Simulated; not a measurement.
# AlH₃+ (doublet): the correlation ladder at angle H2–Al1–H3 = 142.6°, aug-cc-pVDZ

How much of the correlation energy of AlH₃+ (doublet) does each wave-function method recover here?

Computed with an electronic-structure code, Gaussian basis. Level: aug-cc-pVDZ, core rule «outside noble gas», up to 5 orbitals frozen.

The runs, in order: UHF; CCSD(T) on ROHF; CCSD(T) on UHF; BCCD(T) on ROHF; CISD; CCSDT(Q) on ROHF; CCSDT(Q) on UHF; CASSCF and MRCISD+Q, 3 electrons in 3 orbitals; CASSCF and NEVPT2, 3 electrons in 3 orbitals; CASSCF and MRCISD+Q, 5 electrons in 7 orbitals; CASSCF and NEVPT2, 5 electrons in 7 orbitals; Full CI.

11 further runs of the same task are left out: 4 for a known fault of the program, 5 that didn't finish, 2 set aside as unsound or not needed.

## Step 1: What is computed

The geometry derives from a PBE0/def2-TZVP stationary point (not a proven minimum). One angle is set to the value named; bond lengths are kept.

4 atoms, charge 1, spin multiplicity 2.

Atoms are counted from 1 here; the program's logs count them from 0.

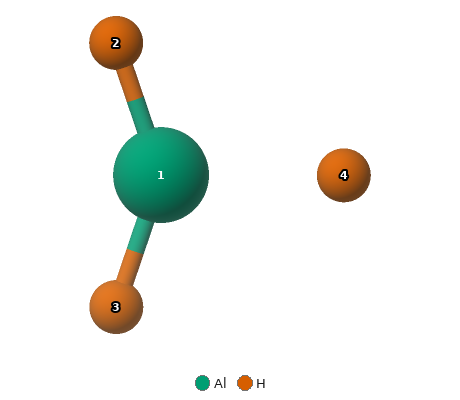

The geometry (aluminium teal, hydrogen orange); atoms are numbered from 1 in the order of the file.

In the tables R marks a restricted open-shell determinant and U an unrestricted one; 'pair' is the active space of 3 electrons in 3 orbitals; 'valence' is the active space of 5 electrons in 7 orbitals; energies count from the table's Hartree-Fock row.

## Step 2: UHF

in.yaml reads:

```yaml
crystal:
  periodic: [false, false, false]
  atoms:
    - {symbol: Al, position_ang: [0.000000, 0.034889, 0.000000]}
    - {symbol: H, position_ang: [0.000000, 0.535175, -1.478007]}
    - {symbol: H, position_ang: [0.000000, 0.535160, 1.478012]}
    - {symbol: H, position_ang: [0.000000, -2.004283, -0.000010]}
basis:
  gaussian: {orbitals: aug-cc-pVDZ}
total_charge: 1
magnetization: {spin_polarized: true, initial_magnetization: 1}
hamiltonian: {xc: hf}
output: {orbitals: {seedname: orbitals}}
```

Command:

```sh
dft run in.yaml --threads 1 --pin off --events-out ev --progress --plain --max-ram 2393MiB
```

The program printed:

```text
Functional definition: HF
  name "HF"
  cite "Fock, Z. Phys. 61, 126 (1930) doi:10.1007/BF01340294"
  parent pbe
  exchange = exact_x
  correlation = 0
627 factors; their error is unknown
mean field evaluation 1: about -6618.6065 eV, gradient 7.6e0 eV
mean field evaluation 2: about -6619.4505 eV, gradient 3.0e0 eV
mean field evaluation 4: about -6619.6465 eV, gradient 2.1e-1 eV
mean field evaluation 8: about -6619.6481 eV, gradient 4.3e-2 eV
mean field -6619.89062116 eV, -243.2764932046 hartree, gradient 6.2e-6 eV, S^2 0.754283; 0 other end points of the search recorded, 0 dependent functions left out
reference -6619.89062116 eV, -243.2764932046 hartree; 8, 7 occupied and 46, 47 virtual orbitals, 627 factors
Total energy: -6619.89062116 eV, -243.2764932046 hartree
```

Run time: 0.45 s. Hardware: 1 thread of Arm Neoverse N1, shared host.

From the report: ⟨S²⟩ of the determinant 0.754 (pure doublet: 0.75).

## Step 3: CCSD(T) on ROHF

in.yaml: that of step 2 with these lines changed.

```diff
@@ -10,4 +10,4 @@
 total_charge: 1
-magnetization: {spin_polarized: true, initial_magnetization: 1}
-hamiltonian: {xc: hf}
-output: {orbitals: {seedname: orbitals}}
+magnetization: {spin_polarized: false, initial_magnetization: 1}
+correlation: {method: ccsd_t, electrons: outside_noble_gas}
+output: {forces: true}
```

Same command.

The program printed:

```text
Functional definition: HF
  name "HF"
  cite "Fock, Z. Phys. 61, 126 (1930) doi:10.1007/BF01340294"
  parent pbe
  exchange = exact_x
  correlation = 0
522 factors; integrals over basis functions are off by at most 5.7e-4 eV
mean field evaluation 1: about -6618.7896 eV, gradient 8.8e0 eV
mean field evaluation 2: about -6618.7889 eV, gradient 8.8e0 eV
mean field evaluation 4: about -6619.8671 eV, gradient 9.7e-1 eV
mean field evaluation 8: about -6619.8736 eV, gradient 2.4e-4 eV
mean field evaluation 16: about -6619.8736 eV, gradient 2.5e-6 eV
mean field evaluation 32: about -6616.6728 eV, gradient 6.5e-4 eV
mean field -6619.87363743 eV, -243.2758690642 hartree, gradient 2.5e-6 eV, S^2 0.750000; 1 other end points of the search recorded, 0 dependent functions left out
determinant -6619.87363743 eV, -243.2758690642 hartree, with singles and doubles -6621.93028423 eV, -243.3514494398 hartree
determinant -6616.67283695 eV, -243.1582418159 hartree, with singles and doubles -6619.61386587 eV, -243.2663226355 hartree
5 core orbitals not correlated: weight in the atoms' cores, before any rotation towards them, 1.000 or more for the frozen orbitals, at most 0.000 for the correlated occupied ones
reference -6619.87363743 eV, -243.2758690642 hartree; 3, 2 occupied and 46, 47 virtual orbitals, 522 factors
second order -1.49631588 eV of doubles, -0.00821446 eV of singles
cycle   1  -2.02753616 eV  change   -9.2e-2 eV  update   1.5e-2
cycle   2  -2.03143165 eV  change   -3.9e-3 eV  update   5.1e-3
cycle   3  -2.03499805 eV  change   -3.6e-3 eV  update   2.2e-3
cycle   4  -2.03661351 eV  change   -1.6e-3 eV  update   1.0e-3
cycle   5  -2.03722759 eV  change   -6.1e-4 eV  update   5.3e-4
cycle   6  -2.03738893 eV  change   -1.6e-4 eV  update   2.0e-4
cycle   7  -2.03743284 eV  change   -4.4e-5 eV  update   7.7e-5
cycle   8  -2.03743876 eV  change   -5.9e-6 eV  update   3.1e-5
cycle   9  -2.03743232 eV  change    6.4e-6 eV  update   1.2e-5
cycle  10  -2.03743292 eV  change   -6.0e-7 eV  update   3.4e-6
cycle  11  -2.03743356 eV  change   -6.4e-7 eV  update   1.1e-6
perturbative correction -0.02521169 eV, -0.0009265126 hartree
the calculation of the forces begins
Total energy: -6621.93628269 eV, -243.3516698792 hartree
Atom 0 at     0.000000     0.034889     0.000000 Å, force     0.000000     0.836949     0.000004 eV/Å
Atom 1 at     0.000000     0.535175    -1.478007 Å, force    -0.000000    -0.387375    -0.253448 eV/Å
Atom 2 at     0.000000     0.535160     1.478012 Å, force    -0.000000    -0.387377     0.253444 eV/Å
Atom 3 at     0.000000    -2.004283    -0.000010 Å, force    -0.000000    -0.062197    -0.000000 eV/Å
Dipole moment:     0.000000    -0.416519    -0.000002 e Å
```

Run time: 6 s. Hardware: 1 thread of Arm Neoverse N1, shared host.

From the report: correlation -2.0626 eV; T1 0.024; largest double amplitude 0.04.

## Step 4: CCSD(T) on UHF

in.yaml: that of step 3 with these lines changed.

```diff
@@ -10,3 +10,3 @@
 total_charge: 1
-magnetization: {spin_polarized: false, initial_magnetization: 1}
+magnetization: {spin_polarized: true, initial_magnetization: 1}
 correlation: {method: ccsd_t, electrons: outside_noble_gas}
```

Launched as before.

The program printed:

```text
Functional definition: HF
  name "HF"
  cite "Fock, Z. Phys. 61, 126 (1930) doi:10.1007/BF01340294"
  parent pbe
  exchange = exact_x
  correlation = 0
522 factors; integrals over basis functions are off by at most 5.7e-4 eV
mean field evaluation 1: about -6618.8501 eV, gradient 7.6e0 eV
mean field evaluation 2: about -6618.8494 eV, gradient 7.6e0 eV
mean field evaluation 4: about -6619.8750 eV, gradient 7.7e-1 eV
mean field evaluation 8: about -6619.8911 eV, gradient 3.5e-3 eV
mean field evaluation 16: about -6619.8911 eV, gradient 2.5e-6 eV
mean field evaluation 32: about -6617.2117 eV, gradient 5.9e-1 eV
mean field -6619.89105171 eV, -243.2765090269 hartree, gradient 2.5e-6 eV, S^2 0.754283; 1 other end points of the search recorded, 0 dependent functions left out
determinant -6619.89105171 eV, -243.2765090269 hartree, with singles and doubles -6621.93208838 eV, -243.3515157413 hartree
determinant -6617.23369407 eV, -243.1788529350 hartree, with singles and doubles -6619.60809857 eV, -243.2661106910 hartree
5 core orbitals not correlated: weight in the atoms' cores, before any rotation towards them, 1.000 or more for the frozen orbitals, at most 0.000 for the correlated occupied ones
reference -6619.89105171 eV, -243.2765090269 hartree; 3, 2 occupied and 46, 47 virtual orbitals, 522 factors
second order -1.49391562 eV of doubles, -0.00000000 eV of singles
cycle   1  -2.01175878 eV  change   -9.0e-2 eV  update   1.5e-2
cycle   2  -2.01516228 eV  change   -3.4e-3 eV  update   4.9e-3
cycle   3  -2.01847366 eV  change   -3.3e-3 eV  update   2.1e-3
cycle   4  -2.01983009 eV  change   -1.4e-3 eV  update   9.2e-4
cycle   5  -2.02026254 eV  change   -4.3e-4 eV  update   4.7e-4
cycle   6  -2.02036933 eV  change   -1.1e-4 eV  update   1.8e-4
cycle   7  -2.02040693 eV  change   -3.8e-5 eV  update   7.2e-5
cycle   8  -2.02041351 eV  change   -6.6e-6 eV  update   2.9e-5
cycle   9  -2.02041099 eV  change    2.5e-6 eV  update   1.1e-5
cycle  10  -2.02041240 eV  change   -1.4e-6 eV  update   3.3e-6
cycle  11  -2.02041326 eV  change   -8.6e-7 eV  update   1.2e-6
perturbative correction -0.02494425 eV, -0.0009166843 hartree
the calculation of the forces begins
Total energy: -6621.93640922 eV, -243.3516745291 hartree
Atom 0 at     0.000000     0.034889     0.000000 Å, force    -0.000000     0.836203     0.000004 eV/Å
Atom 1 at     0.000000     0.535175    -1.478007 Å, force     0.000000    -0.387280    -0.253700 eV/Å
Atom 2 at     0.000000     0.535160     1.478012 Å, force     0.000000    -0.387282     0.253696 eV/Å
Atom 3 at     0.000000    -2.004283    -0.000010 Å, force    -0.000000    -0.061642    -0.000000 eV/Å
Dipole moment:     0.000000    -0.416435    -0.000002 e Å
```

It took 5.5 s on 1 thread of Arm Neoverse N1, shared host.

From the report: ⟨S²⟩ of the determinant 0.754 (pure doublet: 0.75); correlation -2.0454 eV; T1 0.017; largest double amplitude 0.04.

## Step 5: BCCD(T) on ROHF

in.yaml: that of step 4 with these lines changed.

```diff
@@ -10,4 +10,3 @@
 total_charge: 1
-magnetization: {spin_polarized: true, initial_magnetization: 1}
-correlation: {method: ccsd_t, electrons: outside_noble_gas}
-output: {forces: true}
+magnetization: {spin_polarized: false, initial_magnetization: 1}
+correlation: {method: bccd_t, electrons: outside_noble_gas}
```

Same command.

The program printed:

```text
Functional definition: HF
  name "HF"
  cite "Fock, Z. Phys. 61, 126 (1930) doi:10.1007/BF01340294"
  parent pbe
  exchange = exact_x
  correlation = 0
522 factors; integrals over basis functions are off by at most 5.7e-4 eV
mean field evaluation 1: about -6618.7896 eV, gradient 8.8e0 eV
mean field evaluation 2: about -6618.7889 eV, gradient 8.8e0 eV
mean field evaluation 4: about -6619.8671 eV, gradient 9.7e-1 eV
mean field evaluation 8: about -6619.8736 eV, gradient 2.4e-4 eV
mean field evaluation 16: about -6619.8736 eV, gradient 2.5e-6 eV
mean field evaluation 32: about -6616.6728 eV, gradient 6.5e-4 eV
mean field -6619.87363743 eV, -243.2758690642 hartree, gradient 2.5e-6 eV, S^2 0.750000; 1 other end points of the search recorded, 0 dependent functions left out
determinant -6619.87363743 eV, -243.2758690642 hartree, with singles and doubles -6621.93028423 eV, -243.3514494398 hartree
determinant -6616.67283695 eV, -243.1582418159 hartree, with singles and doubles -6619.61386587 eV, -243.2663226355 hartree
5 core orbitals not correlated: weight in the atoms' cores, before any rotation towards them, 1.000 or more for the frozen orbitals, at most 0.000 for the correlated occupied ones
reference -6619.87363743 eV, -243.2758690642 hartree; 3, 2 occupied and 46, 47 virtual orbitals, 522 factors
second order -1.49631588 eV of doubles, -0.00821446 eV of singles
cycle   1  -2.03118244 eV  change   -9.5e-2 eV  update   1.6e-2
cycle   2  -2.03338668 eV  change   -2.2e-3 eV  update   5.4e-3
cycle   3  -2.03581266 eV  change   -2.4e-3 eV  update   2.5e-3
cycle   4  -2.03680659 eV  change   -9.9e-4 eV  update   1.2e-3
cycle   5  -2.03693676 eV  change   -1.3e-4 eV  update   5.8e-4
cycle   6  -2.03697681 eV  change   -4.0e-5 eV  update   2.1e-4
cycle   7  -2.03703069 eV  change   -5.4e-5 eV  update   8.5e-5
cycle   8  -2.03704947 eV  change   -1.9e-5 eV  update   3.7e-5
cycle   9  -2.03704946 eV  change    1.8e-8 eV  update   1.4e-5
cycle  10  -2.03705150 eV  change   -2.0e-6 eV  update   3.7e-6
perturbative correction -0.02599950 eV, -0.0009554640 hartree
Total energy: -6621.93668844 eV, -243.3516847902 hartree
```

Wall time 2.8 s (1 thread of Arm Neoverse N1, shared host).

From the report: correlation -2.0631 eV; largest double amplitude 0.04.

## Step 6: CISD

in.yaml: that of step 5 with these lines changed.

```diff
@@ -11,2 +11,2 @@
 magnetization: {spin_polarized: false, initial_magnetization: 1}
-correlation: {method: bccd_t, electrons: outside_noble_gas}
+correlation: {active_space: {ras: {orbitals: [2, 1, 46], electrons: 5, max_holes: 2, max_particles: 2}, fixed_orbitals: true}}
```

Same command.

The program printed:

```text
Functional definition: HF
  name "HF"
  cite "Fock, Z. Phys. 61, 126 (1930) doi:10.1007/BF01340294"
  parent pbe
  exchange = exact_x
  correlation = 0
522 factors; integrals over basis functions are off by at most 5.7e-4 eV
mean field evaluation 1: about -6618.7896 eV, gradient 8.8e0 eV
mean field evaluation 2: about -6618.7889 eV, gradient 8.8e0 eV
mean field evaluation 4: about -6619.8671 eV, gradient 9.7e-1 eV
mean field evaluation 8: about -6619.8736 eV, gradient 2.4e-4 eV
mean field -6619.87363743 eV, -243.2758690642 hartree, gradient 2.5e-6 eV, S^2 0.750000; 0 other end points of the search recorded, 0 dependent functions left out
reference -6619.87363743 eV, -243.2758690642 hartree; 8, 7 occupied and 46, 47 virtual orbitals, 522 factors
state -6621.86696081 eV, -243.3491223472 hartree
Total energy: -6621.86696081 eV, -243.3491223472 hartree
```

It took 1.9 s on 1 thread of Arm Neoverse N1, shared host.

From the report: 6,976 determinants.

## Step 7: CCSDT(Q) on ROHF

in.yaml: that of step 6 with these lines changed.

```diff
@@ -11,2 +11,2 @@
 magnetization: {spin_polarized: false, initial_magnetization: 1}
-correlation: {active_space: {ras: {orbitals: [2, 1, 46], electrons: 5, max_holes: 2, max_particles: 2}, fixed_orbitals: true}}
+correlation: {method: ccsdt_q, electrons: outside_noble_gas}
```

Same command.

The program printed:

```text
Functional definition: HF
  name "HF"
  cite "Fock, Z. Phys. 61, 126 (1930) doi:10.1007/BF01340294"
  parent pbe
  exchange = exact_x
  correlation = 0
909 factors; integrals over basis functions are off by at most 2.1e-7 eV
mean field evaluation 1: about -6618.7896 eV, gradient 8.8e0 eV
mean field evaluation 2: about -6618.7889 eV, gradient 8.8e0 eV
mean field evaluation 4: about -6619.8672 eV, gradient 9.7e-1 eV
mean field evaluation 8: about -6619.8737 eV, gradient 2.4e-4 eV
mean field evaluation 16: about -6619.8737 eV, gradient 2.5e-6 eV
mean field evaluation 32: about -6616.6729 eV, gradient 6.4e-4 eV
mean field -6619.87366221 eV, -243.2758699746 hartree, gradient 2.5e-6 eV, S^2 0.750000; 1 other end points of the search recorded, 0 dependent functions left out
determinant -6619.87366221 eV, -243.2758699746 hartree, with singles and doubles -6621.93030948 eV, -243.3514503678 hartree
determinant -6616.67286197 eV, -243.1582427356 hartree, with singles and doubles -6619.61389384 eV, -243.2663236631 hartree
5 core orbitals not correlated: weight in the atoms' cores, before any rotation towards them, 1.000 or more for the frozen orbitals, at most 0.000 for the correlated occupied ones
reference -6619.87366221 eV, -243.2758699746 hartree; 3, 2 occupied and 46, 47 virtual orbitals, 909 factors
second order -1.49632148 eV of doubles, -0.00821445 eV of singles
cycle   1  -1.85777386 eV  change   -3.5e-1 eV  update   5.2e-2
cycle   2  -2.04767007 eV  change   -1.9e-1 eV  update   2.5e-2
cycle   3  -2.06424699 eV  change   -1.7e-2 eV  update   1.1e-2
cycle   4  -2.07207504 eV  change   -7.8e-3 eV  update   5.8e-3
cycle   5  -2.07278749 eV  change   -7.1e-4 eV  update   2.5e-3
cycle   6  -2.07306961 eV  change   -2.8e-4 eV  update   1.1e-3
cycle   7  -2.07360234 eV  change   -5.3e-4 eV  update   5.0e-4
cycle   8  -2.07375841 eV  change   -1.6e-4 eV  update   2.1e-4
cycle   9  -2.07369651 eV  change    6.2e-5 eV  update   7.3e-5
cycle  10  -2.07370122 eV  change   -4.7e-6 eV  update   2.9e-5
cycle  11  -2.07370530 eV  change   -4.1e-6 eV  update   1.3e-5
cycle  12  -2.07370574 eV  change   -4.4e-7 eV  update   5.9e-6
cycle  13  -2.07370347 eV  change    2.3e-6 eV  update   2.8e-6
cycle  14  -2.07370120 eV  change    2.3e-6 eV  update   1.1e-6
cycle  15  -2.07370088 eV  change    3.2e-7 eV  update   4.3e-7
perturbative correction -0.00055906 eV, -0.0000205449 hartree
Total energy: -6621.94792215 eV, -243.3520976214 hartree
```

It took 28 s on 1 thread of Arm Neoverse N1, shared host; peak memory 0.31 GiB.

From the report: correlation -2.0743 eV; T1 0.026; largest double amplitude 0.05.

## Step 8: CCSDT(Q) on UHF

in.yaml: that of step 7 with these lines changed.

```diff
@@ -10,3 +10,3 @@
 total_charge: 1
-magnetization: {spin_polarized: false, initial_magnetization: 1}
+magnetization: {spin_polarized: true, initial_magnetization: 1}
 correlation: {method: ccsdt_q, electrons: outside_noble_gas}
```

Launched as before.

The program printed:

```text
Functional definition: HF
  name "HF"
  cite "Fock, Z. Phys. 61, 126 (1930) doi:10.1007/BF01340294"
  parent pbe
  exchange = exact_x
  correlation = 0
909 factors; integrals over basis functions are off by at most 2.1e-7 eV
mean field evaluation 1: about -6618.8501 eV, gradient 7.6e0 eV
mean field evaluation 2: about -6618.8494 eV, gradient 7.6e0 eV
mean field evaluation 4: about -6619.8750 eV, gradient 7.7e-1 eV
mean field evaluation 8: about -6619.8911 eV, gradient 3.5e-3 eV
mean field evaluation 16: about -6619.8911 eV, gradient 2.6e-6 eV
mean field evaluation 32: about -6617.2117 eV, gradient 5.9e-1 eV
mean field -6619.89107643 eV, -243.2765099354 hartree, gradient 2.6e-6 eV, S^2 0.754283; 1 other end points of the search recorded, 0 dependent functions left out
determinant -6619.89107643 eV, -243.2765099354 hartree, with singles and doubles -6621.93211341 eV, -243.3515166611 hartree
determinant -6617.23372112 eV, -243.1788539291 hartree, with singles and doubles -6619.60812751 eV, -243.2661117546 hartree
5 core orbitals not correlated: weight in the atoms' cores, before any rotation towards them, 1.000 or more for the frozen orbitals, at most 0.000 for the correlated occupied ones
reference -6619.89107643 eV, -243.2765099354 hartree; 3, 2 occupied and 46, 47 virtual orbitals, 909 factors
second order -1.49392123 eV of doubles, -0.00000000 eV of singles
cycle   1  -1.84562905 eV  change   -3.5e-1 eV  update   5.1e-2
cycle   2  -2.03245107 eV  change   -1.9e-1 eV  update   2.4e-2
cycle   3  -2.04738484 eV  change   -1.5e-2 eV  update   9.6e-3
cycle   4  -2.05441775 eV  change   -7.0e-3 eV  update   5.2e-3
cycle   5  -2.05540075 eV  change   -9.8e-4 eV  update   2.5e-3
cycle   6  -2.05578345 eV  change   -3.8e-4 eV  update   1.1e-3
cycle   7  -2.05627925 eV  change   -5.0e-4 eV  update   4.6e-4
cycle   8  -2.05638279 eV  change   -1.0e-4 eV  update   1.9e-4
cycle   9  -2.05632031 eV  change    6.2e-5 eV  update   7.0e-5
cycle  10  -2.05632538 eV  change   -5.1e-6 eV  update   3.0e-5
cycle  11  -2.05633055 eV  change   -5.2e-6 eV  update   1.3e-5
cycle  12  -2.05633153 eV  change   -9.8e-7 eV  update   5.4e-6
cycle  13  -2.05632949 eV  change    2.0e-6 eV  update   2.5e-6
cycle  14  -2.05632747 eV  change    2.0e-6 eV  update   1.1e-6
cycle  15  -2.05632718 eV  change    3.0e-7 eV  update   4.6e-7
perturbative correction -0.00057620 eV, -0.0000211748 hartree
Total energy: -6621.94797980 eV, -243.3520997401 hartree
```

Run time: 27 s. Hardware: 1 thread of Arm Neoverse N1, shared host; peak memory 0.3 GiB.

From the report: ⟨S²⟩ of the determinant 0.754 (pure doublet: 0.75); correlation -2.0569 eV; T1 0.019; largest double amplitude 0.05.

## Step 9: CASSCF and MRCISD+Q, 3 electrons in 3 orbitals

in.yaml: that of step 8 with these lines changed.

```diff
@@ -10,3 +10,3 @@
 total_charge: 1
-magnetization: {spin_polarized: true, initial_magnetization: 1}
-correlation: {method: ccsdt_q, electrons: outside_noble_gas}
+magnetization: {spin_polarized: false, initial_magnetization: 1}
+correlation: {method: fic_mrcisd_q, electrons: outside_noble_gas, active_space: {window: {electrons: 3, orbitals: 3}}}
```

The command is unchanged.

The program printed:

```text
Functional definition: HF
  name "HF"
  cite "Fock, Z. Phys. 61, 126 (1930) doi:10.1007/BF01340294"
  parent pbe
  exchange = exact_x
  correlation = 0
522 factors; integrals over basis functions are off by at most 5.7e-4 eV
mean field evaluation 1: about -6618.7896 eV, gradient 8.8e0 eV
mean field evaluation 2: about -6618.7889 eV, gradient 8.8e0 eV
mean field evaluation 4: about -6619.8671 eV, gradient 9.7e-1 eV
mean field evaluation 8: about -6619.8736 eV, gradient 2.4e-4 eV
mean field -6619.87363743 eV, -243.2758690642 hartree, gradient 2.5e-6 eV, S^2 0.750000; 0 other end points of the search recorded, 0 dependent functions left out
reference -6619.87363743 eV, -243.2758690642 hartree; 8, 7 occupied and 46, 47 virtual orbitals, 522 factors
state -6620.31950218 eV, -243.2922542915 hartree
contracted CI cycle   1: correlation 0.00000000 eV, 0.0000000000 hartree, residual 8.87e0 eV
contracted CI cycle   2: correlation -1.48815569 eV, -0.0546887130 hartree, residual 1.83e0 eV
contracted CI cycle   3: correlation -1.55939318 eV, -0.0573066423 hartree, residual 6.51e-1 eV
contracted CI cycle   4: correlation -1.57033560 eV, -0.0577087688 hartree, residual 2.88e-1 eV
contracted CI cycle   5: correlation -1.57321299 eV, -0.0578145110 hartree, residual 1.40e-1 eV
contracted CI cycle   6: correlation -1.57382436 eV, -0.0578369786 hartree, residual 6.39e-2 eV
contracted CI cycle   7: correlation -1.57392738 eV, -0.0578407642 hartree, residual 2.43e-2 eV
contracted CI cycle   8: correlation -1.57394144 eV, -0.0578412812 hartree, residual 9.06e-3 eV
contracted CI cycle   9: correlation -1.57394352 eV, -0.0578413574 hartree, residual 3.53e-3 eV
contracted CI cycle  10: correlation -1.57394383 eV, -0.0578413689 hartree, residual 1.51e-3 eV
contracted CI cycle  11: correlation -1.57394388 eV, -0.0578413706 hartree, residual 5.79e-4 eV
state -6620.31950218 eV, -243.2922542915 hartree; corrected -6621.96592762 eV, -243.3527593105 hartree
Total energy: -6621.96592762 eV, -243.3527593105 hartree
```

Wall time 2.7 s (1 thread of Arm Neoverse N1, shared host).

From the report: 9 determinants; active occupations 1.97, 1.00, 0.03.

(Continued in part 2 of 2.)
